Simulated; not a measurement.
# BN (P6_3/mmc): converging the G0W0 gap, part 2 of 2

How do accuracy and time trade against each other in G0W0 on BN (P6_3/mmc)?

G0W0 on PBE, plane waves, PAW. Known limits of the many-body steps: not at the basis limit; coarse k mesh.

So far. Step 4 (232 empty bands, screening to 200 eV): Against the run with 9×9×2 mesh, 107 empty bands, screening to 120 eV, the gap moves by +0.15 eV. Step 5 (Changing the k mesh: 6×6×2 mesh, 107 empty bands …): Against the run with 9×9×2 mesh, 107 empty bands, screening to 120 eV, the gap moves by −0.13 eV, while the start moved by −0.12 eV. A band edge is found at another k point on this mesh.

## Step 6: Changing the frequency model: 9×9×2 mesh, 107 empty bands, screening to 120 eV, plasmon pole

A plasmon pole stands in for the full frequency dependence of the screening; this run shows what that costs in accuracy.

The input, input.yaml:

```yaml
crystal:
  lattice:
    - [2.50399, 0.0, 0.0]
    - [-1.251995, 2.1685189508, 0.0]
    - [0.0, 0.0, 6.6612]
  atoms:
    - { symbol: B, position: [0.3333333333, 0.6666666667, 0.25] }
    - { symbol: B, position: [0.6666666667, 0.3333333333, 0.75] }
    - { symbol: "N", position: [0.3333333333, 0.6666666667, 0.75] }
    - { symbol: "N", position: [0.6666666667, 0.3333333333, 0.25] }
kpoints:
  mp_grid: { grid: [9, 9, 2] }
hamiltonian:
  xc: pbe
scf:
  occupations: { method: fixed }
gw:
  n_empty_bands: 107
  ecut_chi: 120
  qp_bands: [v2, c2]
  qp_kpoints: band_edges
  screening: { model: godby_needs }
```

Started as:

```bash
$ dft run input.yaml --threads 2 --pin off --max-ram 92160MiB --backend cuda --events-out ev --progress --plain --runs-dir out --devices 1 --max-vram 13GiB  # rebuilt from the run's record
```

Numbers of over 12 decimals in the logs are rounded to 6 here.

The log of the run:

```text
GPUs: using 1 of 1 available (devices: 1).
[...]
GPU FFT provider: cuFFT
GPU libraries: cuBLAS 13.8.2, cuFFT 12.4.0, cuSOLVER 12.3.4
Crystal: 4 atoms, lattice volume = 36.170 Å³
Basis set: ecut = 420 eV, 713 PW (Γ)
Bands: 12, of which v1, the nominal top of the filled ones, is band 8 counted from 1 (7 counted from 0)
Symmetry: 24 space group operations
[...]
k-points: 24 of 162
[...]
1    10     12.3026    -6.3522    -4.3603   -11.3770  0.8332    12.9700    12.9671  root
[...]
23     7      4.7125   -20.6116     2.6733   -17.1974  0.8036     3.9690     3.9716  root
    23     8      4.7125   -20.6116     2.6733   -17.1974  0.8036     3.9690     3.9716  root
    23     9      9.3592    -6.1726    -4.5071   -11.5476  0.8281    10.2307    10.2270  root
    23    10      9.3592    -6.1726    -4.5071   -11.5476  0.8281    10.2307    10.2270  root
[key lines of the parts left out:]
SCF converged after 6 iterations
Free energy (F): -1084.808775 eV
Fermi energy:    4.712468 eV
```

Wall time 9.8 s (1 × NVIDIA H100 80GB HBM3 (shared by 6 runs) with 2 threads of AMD EPYC 7R13 (Zen 3), shared host); peak memory 1.2 GiB; 14 s of CPU time.

Numbers from this step:

```yaml
bands_summed: 115
plasmon_pole_fit_frequency: 24.70 eV
rpa_eps_infinity_on_this_mesh_eigenvalues: 2.521, 4.553, 4.553
plane_waves_in_the_screening_matrix: 107
g0w0_gap_on_the_mesh: 5.898 eV
k_of_the_valence_top: 0.3333, 0.3333, -0.5
k_of_the_conduction_bottom: 0.1111, 0.4444, 0
starting_gap_on_the_mesh: 4.404 eV
least_direct_g0w0_gap_on_the_computed_points: 6.245 eV
```

Against the run with 9×9×2 mesh, 107 empty bands, screening to 120 eV, the gap moves by −0.011 eV.

## Step 7: Changing the files: 9×9×2 mesh, 107 empty bands, screening to 120 eV, hard PAW files

Other atomic data (hard PAW) test the pseudisation: the cutoff goes from 420 to 870 eV, with the same valence electrons.

Edit input.yaml of step 6 so:

```diff
@@ -14,2 +14,3 @@
   xc: pbe
+  pseudopotentials: { kind: paw, source: dft }
 scf:
@@ -21,2 +22,2 @@
   qp_kpoints: band_edges
-  screening: { model: godby_needs }
+  screening: { model: contour_deformation }
```

The log of the run:

```text
GPUs: using 1 of 1 available (devices: 1).
[...]
GPU FFT provider: cuFFT
GPU libraries: cuBLAS 13.8.2, cuFFT 12.4.0, cuSOLVER 12.3.4
Crystal: 4 atoms, lattice volume = 36.170 Å³
Basis set: ecut = 870 eV, 2061 PW (Γ)
Bands: 12, of which v1, the nominal top of the filled ones, is band 8 counted from 1 (7 counted from 0)
Symmetry: 24 space group operations
[...]
k-points: 24 of 162
[...]
1    10     12.2971    -6.3354    -4.3953   -11.3600  0.8145    12.9311    12.9264  root
[...]
23     7      4.7025   -20.6100     2.6280   -17.1921  0.7846     3.9059     3.9126  root
    23     8      4.7025   -20.6100     2.6280   -17.1921  0.7846     3.9059     3.9126  root
    23     9      9.3523    -6.1671    -4.5469   -11.5276  0.8102    10.1728    10.1660  root
    23    10      9.3523    -6.1671    -4.5469   -11.5276  0.8102    10.1728    10.1660  root
[key lines of the parts left out:]
SCF converged after 7 iterations
Free energy (F): -1084.785786 eV
Fermi energy:    4.702479 eV
```

Wall time 9.9 s (1 × NVIDIA H100 80GB HBM3 (shared by 6 runs) with 2 threads); peak memory 1.2 GiB.

Numbers from this step:

| Item | Value |
| --- | --- |
| bands summed | 115 |
| RPA ε∞ on this mesh (eigenvalues) | 2.521, 4.554, 4.554 |
| plane waves in the screening matrix | 107 |
| G0W0 gap on the mesh | 5.906 eV |
| k of the valence top | 0.3333, 0.3333, -0.5 |
| k of the conduction bottom | 0.1111, 0.4444, 0 |
| starting gap on the mesh | 4.403 eV |
| least direct G0W0 gap on the computed points | 6.247 eV |

Against the run with 9×9×2 mesh, 107 empty bands, screening to 120 eV, the gap moves by −0.003 eV.

## Step 8: The runs together

Times are wall times on 1 × NVIDIA H100 80GB HBM3 (shared by 6 runs) with 2 threads of AMD EPYC 7R13 (Zen 3), shared host, good to a factor of about two.

```tsv
mesh	files	frequency	bands summed	cutoff (eV)	start (eV)	G0W0 (eV)	time	host memory (GiB)
9×9×2	default PAW	contour deformation	46	60	4.404	5.816	13 s	1.00
9×9×2	default PAW	contour deformation	115	120	4.404	5.909	12 s	1.1
9×9×2	default PAW	contour deformation	240	200	4.404	6.057	13 s	1.3
6×6×2	default PAW	contour deformation	115	120	4.289	5.779	6.2 s	1.0
9×9×2	default PAW	plasmon pole	115	120	4.404	5.898	9.8 s	1.2
9×9×2	hard PAW	contour deformation	115	120	4.403	5.906	9.9 s	1.2
```

The parts of the quasiparticle energy at the two band edges (eV; QP = start + Σx + Σc − Vxc):

```tsv
run	edge	start	Σx	Σc	Vxc	Z	QP
46 bands	valence top	4.71	-20.61	3.06	-17.20	0.79	4.36
46 bands	conduction bottom	9.12	-5.85	-4.03	-10.94	0.82	10.17
115 bands	valence top	4.71	-20.61	2.63	-17.20	0.78	3.93
115 bands	conduction bottom	9.12	-5.85	-4.36	-10.94	0.82	9.84
240 bands	valence top	4.71	-20.61	2.39	-17.20	0.78	3.69
240 bands	conduction bottom	9.12	-5.85	-4.46	-10.94	0.82	9.74
```

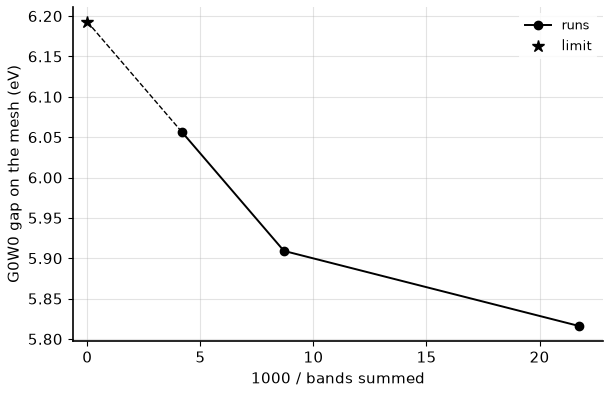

The gap against one over the number of bands; the dashed line carries the two highest rungs to the limit.

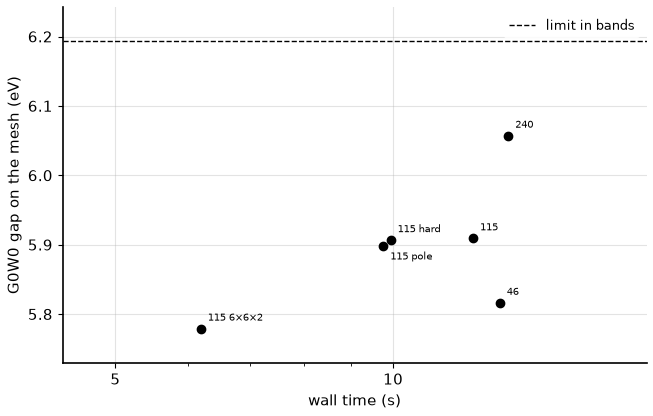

Result against wall time.

## Step 9: Summary of results

```json
{
  "46 bands, 60 eV": "5.816 eV",
  "115 bands, 120 eV": "5.909 eV",
  "240 bands, 200 eV": "6.057 eV",
  "estimated limit in bands and cutoff": "6.19 eV",
  "mesh and start": "9×9×2, PBE"
}
```

**Reading.** A line in one over the bands through the two highest rungs gives 6.19 eV, +0.14 eV from the top rung; the pair below gives 5.97 eV, so the estimate is still climbing. The rungs stand 0.38 eV (46 bands), 0.28 eV (115 bands) and 0.14 eV (240 bands) from it. From 46 to 240 bands the gap moves by +0.24 eV. Σc changes by −0.67 eV at the valence top and −0.43 eV at the conduction bottom, so the levels themselves move more than the gap between them. On the 6×6×2 mesh in place of 9×9×2 the gap differs by −0.13 eV, of which −0.12 eV is already in the start. The plasmon-pole model gives −0.01 eV against contour deformation, 1 % of the correction. Hard PAW files move the gap by −0.003 eV at equal bands and cutoff, −0.001 eV of it in the start. The 9×9×2 mesh misses a band edge: over a band path and its finer mesh (run apart) the PBE gap is 4.25 eV, so the G0W0 gap over the zone may lie about 0.16 eV below its value on the mesh. The 9×9×2 mesh is coarse for this cell (its supercell is 13 Å along the shortest edge). The RPA ε∞ on it, from the PBE start, is 2.52 and 4.53; such meshes misread the long-range screening, most where the gap is narrow.

[Paths, hosts, dates, memory and timing lines, banners, echoed tables and standing remarks are left out of the program output.]

[Logs are printed without paths, hosts, clocks, repeated set-up lines and the standing remarks that a program may print on its own settings, such as how far it seeks lower states.]

[Runs of the session that timed out or met a known fault of the program may be left out.]

[Cells called generated may have been cut or substituted from an entry of the Crystallography Open Database or the Materials Project.]

[Hosts, paths, dates, database ids (printed as entryN), source tags and the programs' standing remarks are cut or masked in the printed files.]
